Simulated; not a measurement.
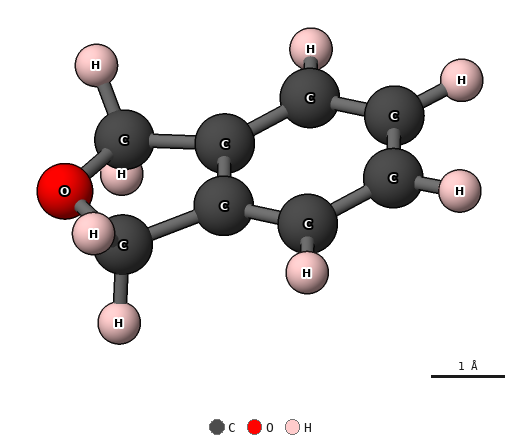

Fig. 1: The starting structure (ball-and-stick view, seen at a tilt). Bond lengths as drawn: C–C 1.38 to 1.49 Å, C–H 1.08 to 1.10 Å and C–O 1.42 Å.

# Molecular dynamics, with input and output: C8H8O (part 1 of 3)

System: C8H8O, SMILES c1ccc2c(c1)COC2.
Method: RKS r2SCAN/6-31G*.

The geometry comes from this level: PBE0-D4/def2-TZVP.

**Input file**
```yaml
crystal:
  periodic: [false, false, false]
  atoms:
    - {symbol: C, position_ang: [1.728000, 0.631831, -1.258557]}
    - {symbol: C, position_ang: [2.200175, -0.229371, -0.275275]}
    - {symbol: C, position_ang: [1.330768, -0.784863, 0.654469]}
    - {symbol: C, position_ang: [-0.013155, -0.466077, 0.577074]}
    - {symbol: C, position_ang: [-0.483817, 0.392243, -0.403092]}
    - {symbol: C, position_ang: [0.378392, 0.951949, -1.328872]}
    - {symbol: C, position_ang: [-1.958437, 0.557076, -0.220768]}
    - {symbol: O, position_ang: [-2.318729, -0.383654, 0.777464]}
    - {symbol: C, position_ang: [-1.165572, -0.888782, 1.430403]}
    - {symbol: H, position_ang: [2.419352, 1.054769, -1.978298]}
    - {symbol: H, position_ang: [3.256066, -0.471051, -0.235810]}
    - {symbol: H, position_ang: [1.703614, -1.456355, 1.420402]}
    - {symbol: H, position_ang: [0.014075, 1.624175, -2.098259]}
    - {symbol: H, position_ang: [-2.212863, 1.577198, 0.103305]}
    - {symbol: H, position_ang: [-2.530913, 0.342268, -1.129464]}
    - {symbol: H, position_ang: [-1.087564, -0.474881, 2.446770]}
    - {symbol: H, position_ang: [-1.259403, -1.976457, 1.518508]}
basis:
  gaussian: {orbitals: "6-31G*"}
hamiltonian: {xc: {name: r2SCAN}}
md: {timestep: 2 fs, n_steps: 30, ensemble: nvt_nose_hoover, temperature: 300, initial_velocities: maxwell_boltzmann, seed: 550}
```

Machine: 2 CPU threads, shared host.

Launch command:
```bash
dft run in.yaml --threads 2 --pin off --events-out ev --progress --plain --max-ram 32768MiB --backend cpu
```

**Log**
```
Functional definition: r2SCAN
  name "r2SCAN"
  cite "Furness, Kaplan, Ning, Perdew & Sun, J. Phys. Chem. Lett. 11, 8208 (2020) doi:10.1021/acs.jpclett.0c02405"
  cite "Furness, Kaplan, Ning, Perdew & Sun, J. Phys. Chem. Lett. 11, 9248 (2020) doi:10.1021/acs.jpclett.0c03077"
  parent r2scan
  parameter k0 = 0.174
  parameter k1 = 0.065
  parameter a1 = 4.9479
  exchange = r2scan_x(k0 = k0, k1 = k1, a1 = a1)
  correlation = r2scan_c
1791 factors; their error is unknown
mean field evaluation 1: about -10458.5166 eV, gradient 5.8e1 eV
mean field evaluation 2: about -10456.3484 eV, gradient 6.7e1 eV
mean field evaluation 4: about -10466.8848 eV, gradient 4.0e0 eV
mean field evaluation 8: about -10466.9263 eV, gradient 2.5e-1 eV
mean field evaluation 16: about -10466.7613 eV, gradient 3.1e-4 eV
mean field -10466.76130073 eV, -384.6463831762 hartree, gradient 2.2e-5 eV, S^2 0.000000; 0 other end points of the search recorded, 0 dependent functions left out
the calculation of the forces begins
reference -10466.76130918 eV, -384.6463834868 hartree; 32, 32 occupied and 119, 119 virtual orbitals, 1791 factors
md step     0: t =     0.00 fs  T =   300.0 K  F+E_penalty+E_count = -10466.76130073 eV  E_kin = 0.581670 eV  conserved = -10466.17963073 eV  (30 SCF iters)
these checks for a lower state are left out or cut short: starts, cluster_reference, orbital_swaps, neighbouring_geometries, increment
1791 factors; their error is unknown
mean field -10466.58294816 eV, -384.6398288401 hartree, gradient 1.3e-5 eV, S^2 0.000000; 0 other end points of the search recorded, 0 dependent functions left out
the calculation of the forces begins
reference -10466.58295666 eV, -384.6398291524 hartree; 32, 32 occupied and 119, 119 virtual orbitals, 1791 factors
md step     1: t =     2.00 fs  T =   223.6 K  F+E_penalty+E_count = -10466.58294816 eV  E_kin = 0.433479 eV  conserved = -10466.14947983 eV  (32 SCF iters)
[... from here on the SCF iterations and repeated set-up lines of each step are left out, up to the last step ...]
md step     2: t =     4.00 fs  T =   134.1 K  F+E_penalty+E_count = -10466.40807520 eV  E_kin = 0.259959 eV  conserved = -10466.14820112 eV  (32 SCF iters)
md step     3: t =     6.00 fs  T =    84.4 K  F+E_penalty+E_count = -10466.31170667 eV  E_kin = 0.163572 eV  conserved = -10466.14835364 eV  (32 SCF iters)
md step     4: t =     8.00 fs  T =    97.3 K  F+E_penalty+E_count = -10466.32386055 eV  E_kin = 0.188580 eV  conserved = -10466.13571590 eV  (32 SCF iters)
md step     5: t =    10.00 fs  T =   184.9 K  F+E_penalty+E_count = -10466.52804007 eV  E_kin = 0.358598 eV  conserved = -10466.17036230 eV  (33 SCF iters)
md step     6: t =    12.00 fs  T =   196.3 K  F+E_penalty+E_count = -10466.53052291 eV  E_kin = 0.380641 eV  conserved = -10466.15156903 eV  (33 SCF iters)
md step     7: t =    14.00 fs  T =   179.6 K  F+E_penalty+E_count = -10466.50272471 eV  E_kin = 0.348312 eV  conserved = -10466.15696008 eV  (32 SCF iters)
md step     8: t =    16.00 fs  T =   135.4 K  F+E_penalty+E_count = -10466.41320442 eV  E_kin = 0.262448 eV  conserved = -10466.15412363 eV  (33 SCF iters)
md step     9: t =    18.00 fs  T =   102.9 K  F+E_penalty+E_count = -10466.33210215 eV  E_kin = 0.199567 eV  conserved = -10466.13662502 eV  (32 SCF iters)
md step    10: t =    20.00 fs  T =   142.6 K  F+E_penalty+E_count = -10466.43285026 eV  E_kin = 0.276559 eV  conserved = -10466.16125608 eV  (32 SCF iters)
md step    11: t =    22.00 fs  T =   159.4 K  F+E_penalty+E_count = -10466.44971952 eV  E_kin = 0.309111 eV  conserved = -10466.14677574 eV  (32 SCF iters)
md step    12: t =    24.00 fs  T =   184.6 K  F+E_penalty+E_count = -10466.50880772 eV  E_kin = 0.357859 eV  conserved = -10466.15861390 eV  (33 SCF iters)
md step    13: t =    26.00 fs  T =   170.3 K  F+E_penalty+E_count = -10466.47779964 eV  E_kin = 0.330236 eV  conserved = -10466.15688786 eV  (32 SCF iters)
md step    14: t =    28.00 fs  T =   141.3 K  F+E_penalty+E_count = -10466.40489543 eV  E_kin = 0.274021 eV  conserved = -10466.14176538 eV  (32 SCF iters)
md step    15: t =    30.00 fs  T =   153.9 K  F+E_penalty+E_count = -10466.44499837 eV  E_kin = 0.298372 eV  conserved = -10466.15913012 eV  (32 SCF iters)
md step    16: t =    32.00 fs  T =   145.9 K  F+E_penalty+E_count = -10466.41342591 eV  E_kin = 0.282921 eV  conserved = -10466.14476637 eV  (31 SCF iters)
md step    17: t =    34.00 fs  T =   169.1 K  F+E_penalty+E_count = -10466.46527891 eV  E_kin = 0.327853 eV  conserved = -10466.15366752 eV  (32 SCF iters)
md step    18: t =    36.00 fs  T =   179.6 K  F+E_penalty+E_count = -10466.48582374 eV  E_kin = 0.348271 eV  conserved = -10466.15611426 eV  (51 SCF iters)
md step    19: t =    38.00 fs  T =   173.0 K  F+E_penalty+E_count = -10466.46310636 eV  E_kin = 0.335461 eV  conserved = -10466.14867295 eV  (33 SCF iters)
md step    20: t =    40.00 fs  T =   168.2 K  F+E_penalty+E_count = -10466.46006668 eV  E_kin = 0.326125 eV  conserved = -10466.15747703 eV  (32 SCF iters)
md step    21: t =    42.00 fs  T =   137.2 K  F+E_penalty+E_count = -10466.38492241 eV  E_kin = 0.266000 eV  conserved = -10466.14481595 eV  (32 SCF iters)
md step    22: t =    44.00 fs  T =   137.0 K  F+E_penalty+E_count = -10466.38758558 eV  E_kin = 0.265536 eV  conserved = -10466.15018180 eV  (32 SCF iters)
md step    23: t =    46.00 fs  T =   143.7 K  F+E_penalty+E_count = -10466.39723114 eV  E_kin = 0.278593 eV  conserved = -10466.14918844 eV  (32 SCF iters)
md step    24: t =    48.00 fs  T =   168.9 K  F+E_penalty+E_count = -10466.44620241 eV  E_kin = 0.327571 eV  conserved = -10466.15200800 eV  (32 SCF iters)
md step    25: t =    50.00 fs  T =   182.1 K  F+E_penalty+E_count = -10466.47250416 eV  E_kin = 0.353152 eV  conserved = -10466.15602895 eV  (32 SCF iters)
md step    26: t =    52.00 fs  T =   163.9 K  F+E_penalty+E_count = -10466.42229039 eV  E_kin = 0.317752 eV  conserved = -10466.14457976 eV  (32 SCF iters)
md step    27: t =    54.00 fs  T =   160.7 K  F+E_penalty+E_count = -10466.42380252 eV  E_kin = 0.311497 eV  conserved = -10466.15561848 eV  (32 SCF iters)
md step    28: t =    56.00 fs  T =   139.3 K  F+E_penalty+E_count = -10466.36354570 eV  E_kin = 0.270106 eV  conserved = -10466.13988453 eV  (32 SCF iters)
md step    29: t =    58.00 fs  T =   163.6 K  F+E_penalty+E_count = -10466.42166698 eV  E_kin = 0.317156 eV  conserved = -10466.15423914 eV  (33 SCF iters)
these checks for a lower state are left out or cut short: starts, cluster_reference, orbital_swaps, neighbouring_geometries, increment
1791 factors; their error is unknown
mean field evaluation 256: about -10466.4359 eV, gradient 1.7e-5 eV
mean field -10466.43592323 eV, -384.6344257738 hartree, gradient 1.7e-5 eV, S^2 0.000000; 0 other end points of the search recorded, 0 dependent functions left out
the calculation of the forces begins
reference -10466.43593170 eV, -384.6344260849 hartree; 32, 32 occupied and 119, 119 virtual orbitals, 1791 factors
1791 factors; their error is unknown
mean field -10466.43592323 eV, -384.6344257738 hartree, gradient 1.5e-5 eV, S^2 0.000000; 1 other end points of the search recorded, 0 dependent functions left out
the calculation of the forces begins
reference -10466.43593170 eV, -384.6344260849 hartree; 32, 32 occupied and 119, 119 virtual orbitals, 1791 factors
md step    30: t =    60.00 fs  T =   174.2 K  F+E_penalty+E_count = -10466.43592323 eV  E_kin = 0.337758 eV  conserved = -10466.15166677 eV  (52 SCF iters)
```

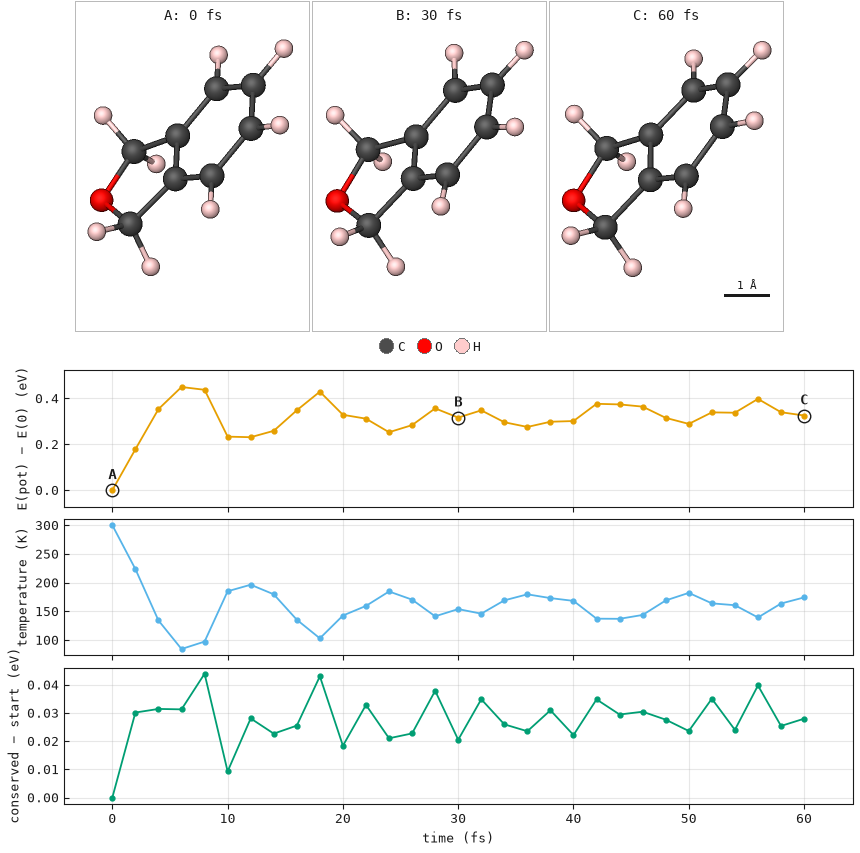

Fig. 2: Frames of the molecular dynamics (ball-and-stick, seen at a tilt) above the curves, on which the letters mark them. The trajectory kept here has 31 frames over 60 fs. The temperature starts at 300 K, ranges from 84 to 300 K and averages 160 K over the second half. The potential energy ends 0.325 eV above its first value. The conserved quantity stays within 0.044 eV. After an unweighted best fit of the last frame on the first, the root-mean-square displacement is 0.10 Å, and H14 has moved furthest (0.18 Å).

```
Total energy: -10466.43593170 eV, -384.6344260849 hartree
Atom 0 at     1.713592     0.567890    -1.296837 Å, force     1.407603     0.421626     0.041497 eV/Å
Atom 1 at     2.220167    -0.229842    -0.262272 Å, force     0.044735     0.034508     0.629356 eV/Å
Atom 2 at     1.357438    -0.722518     0.726368 Å, force    -0.520413    -0.943569    -0.085068 eV/Å
Atom 3 at    -0.012868    -0.488355     0.545538 Å, force     0.351215     0.746959     0.159725 eV/Å
Atom 4 at    -0.473255     0.425316    -0.423655 Å, force    -1.003598    -0.754941     0.409612 eV/Å
Atom 5 at     0.390643     0.971366    -1.379725 Å, force    -0.456692    -0.989027     1.043479 eV/Å
Atom 6 at    -1.988892     0.626975    -0.176237 Å, force     1.153312    -0.375550     0.449814 eV/Å
Atom 7 at    -2.359276    -0.408372     0.787381 Å, force     0.955441     0.550311    -0.395660 eV/Å
Atom 8 at    -1.142009    -0.961011     1.406798 Å, force    -1.233417     1.181699    -0.500792 eV/Å
Atom 9 at     2.486573     0.982289    -1.945094 Å, force    -0.321858     0.017999    -0.381000 eV/Å
Atom 10 at     3.305671    -0.386371    -0.193718 Å, force    -0.385663    -0.064121    -0.064759 eV/Å
Atom 11 at     1.647186    -1.392878     1.569477 Å, force     0.216958     0.584983    -0.714445 eV/Å
Atom 12 at     0.014881     1.604415    -2.150838 Å, force    -0.097021     0.597167    -0.583547 eV/Å
Atom 13 at    -2.096731     1.690213     0.224916 Å, force    -0.489743    -1.086996    -0.383291 eV/Å
Atom 14 at    -2.591144     0.407533    -1.070768 Å, force    -0.062066     0.581575     0.119133 eV/Å
Atom 15 at    -1.118657    -0.564909     2.427695 Å, force     0.357395    -0.052083     0.280406 eV/Å
Atom 16 at    -1.279317    -2.035908     1.449949 Å, force     0.083812    -0.450541    -0.024460 eV/Å
Dipole moment:     0.316297     0.085815    -0.056493 e Å
```

**Trajectory as extended XYZ (Å, eV, eV/Å), 28 of the 31 frames kept, from step=0 to step=30**
```
17
Properties=species:S:1:pos:R:3:forces:R:3 step=0 time_fs=0.0 energy=-10466.76130 temperature=300.0
C     1.7280    0.6318   -1.2586    0.2111   0.1199  -0.2086
C     2.2002   -0.2294   -0.2753    0.3135  -0.0644   0.0053
C     1.3308   -0.7849    0.6545    0.1140  -0.1968   0.2306
C    -0.0132   -0.4661    0.5771   -0.0459  -0.1323   0.1754
C    -0.4838    0.3922   -0.4031   -0.1754   0.1034  -0.0945
C     0.3784    0.9519   -1.3289   -0.1063   0.2035  -0.2285
C    -1.9584    0.5571   -0.2208    0.0202   0.1205  -0.0974
O    -2.3187   -0.3837    0.7775   -0.5007  -0.1655   0.0955
C    -1.1656   -0.8888    1.4304    0.1131  -0.0491   0.0960
H     2.4194    1.0548   -1.9783    0.1059   0.0681  -0.1151
H     3.2561   -0.4711   -0.2358    0.1654  -0.0407   0.0088
H     1.7036   -1.4564    1.4204    0.0574  -0.1101   0.1270
H     0.0141    1.6242   -2.0983   -0.0631   0.1110  -0.1234
H    -2.2129    1.5772    0.1033   -0.0622   0.1784   0.0317
H    -2.5309    0.3423   -1.1295   -0.1190  -0.0226  -0.1268
H    -1.0876   -0.4749    2.4468    0.0119   0.0431   0.1863
H    -1.2594   -1.9765    1.5185   -0.0400  -0.1664   0.0376
17
Properties=species:S:1:pos:R:3:forces:R:3 step=1 time_fs=2.0 energy=-10466.58295 temperature=223.6
C     1.7271    0.6399   -1.2541    0.0254  -0.1422  -0.2787
C     2.1851   -0.2349   -0.2677    1.7345   0.5639  -1.0780
C     1.3286   -0.7864    0.6530    1.1319  -1.3185   1.7336
C    -0.0001   -0.4661    0.5866   -0.9487   0.2266  -0.0724
C    -0.4696    0.3938   -0.3985   -0.8983  -0.0833   0.0064
C     0.3756    0.9432   -1.3418    0.2109  -0.2015   0.6173
C    -1.9708    0.5624   -0.2110    1.1466  -0.4338  -0.8164
O    -2.3114   -0.3883    0.7797   -1.0788   0.4779  -0.4176
C    -1.1695   -0.8847    1.4140    0.2242  -0.7966   1.2840
H     2.4183    1.0410   -1.9896    0.1007   0.0580   0.0072
H     3.2760   -0.4317   -0.3010   -0.6760  -0.1747   0.4267
H     1.7443   -1.4521    1.4606   -0.5299   0.5605  -0.8049
H    -0.0006    1.6067   -2.0766   -0.3291   0.6938  -0.8741
H    -2.1821    1.5945    0.0295   -0.3523   0.6801   0.7658
H    -2.5338    0.3745   -1.1298   -0.1508  -0.3370  -0.1493
H    -1.1373   -0.4869    2.4606    0.2434  -0.1661  -0.3392
H    -1.2809   -1.9914    1.4970    0.1463   0.3930  -0.0104
17
Properties=species:S:1:pos:R:3:forces:R:3 step=2 time_fs=4.0 energy=-10466.40807 temperature=134.1
C     1.7263    0.6474   -1.2505   -0.0163  -0.3299  -0.4525
C     2.1755   -0.2386   -0.2636    2.0654   1.0605  -1.7131
C     1.3301   -0.7921    0.6571    1.4225  -1.2596   1.8386
C     0.0099   -0.4655    0.5958   -1.4732   0.4492  -0.2516
C    -0.4582    0.3951   -0.3938   -1.4114  -0.2058   0.0446
C     0.3736    0.9339   -1.3527   -0.1099   0.4580   0.2422
C    -1.9795    0.5664   -0.2039    1.5350   0.1359  -1.2517
O    -2.3067   -0.3918    0.7809   -1.5432   0.9998  -0.8598
C    -1.1728   -0.8832    1.4018    0.3489  -1.1204   1.9074
H     2.4212    1.0294   -2.0007    0.0034   0.0244   0.1806
H     3.2700   -0.3990   -0.3498   -0.6521  -0.4057   0.7410
H     1.7647   -1.4264    1.4700   -0.5496   0.3297  -0.6790
H    -0.0279    1.6159   -2.0884    0.0166   0.1561  -0.3549
H    -2.1649    1.6378   -0.0149   -0.3267  -0.0535   0.9656
H    -2.5424    0.3939   -1.1359   -0.0165  -0.4578   0.1005
H    -1.1777   -0.5052    2.4614    0.4497  -0.1824  -0.4366
H    -1.2968   -1.9912    1.4751    0.2573   0.4016  -0.0214
```

The run behind this (17 atoms in its input) took 3.6 min on 2 threads of AMD EPYC 7R13. The machine was shared, so the time is rough. The program was a development build.
